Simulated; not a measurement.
# How the atoms sit in NaIO₃

NaIO₃ in the orthorhombic space group Pnma; a = 6.518 Å, b = 8.429 Å and c = 5.799 Å. This is the relaxed structure, by PBE.

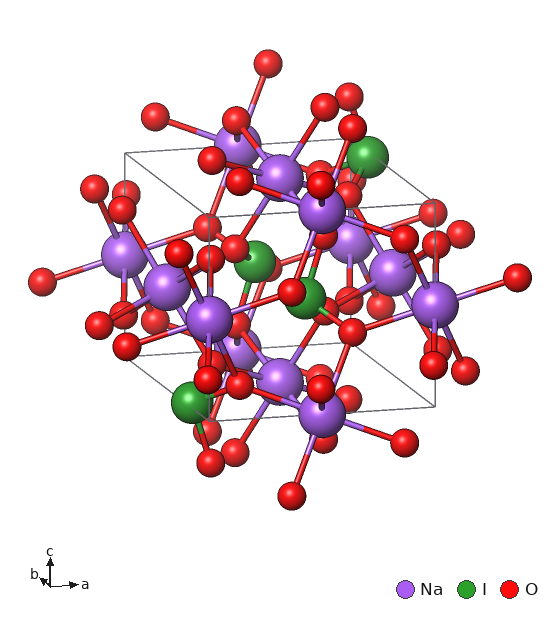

Thin lines mark the conventional cell. Atoms beyond the cell are drawn where they complete the neighbours of those inside.

## Questions

1. By how many O atoms is Na surrounded, and in which shape?
2. How many O atoms surround each I, and how far away?
3. And seen from O: to which atoms is it bound?

## Answers

1. Six O, at the corners of an octahedron, 2.42–2.52 Å away.
2. Three O, 1.83–1.84 Å away.
3. To one I and two Na.

The structure is taken as given: this run doesn't tell whether it is the form that the compound takes at room conditions.

Cost of the run (cell relaxation, PBE, NaIO3, 20 atoms, k-mesh 4×4×5, cutoff 420 eV): 3.1 min of wall time on 4 threads of Arm Neoverse V2, shared host.
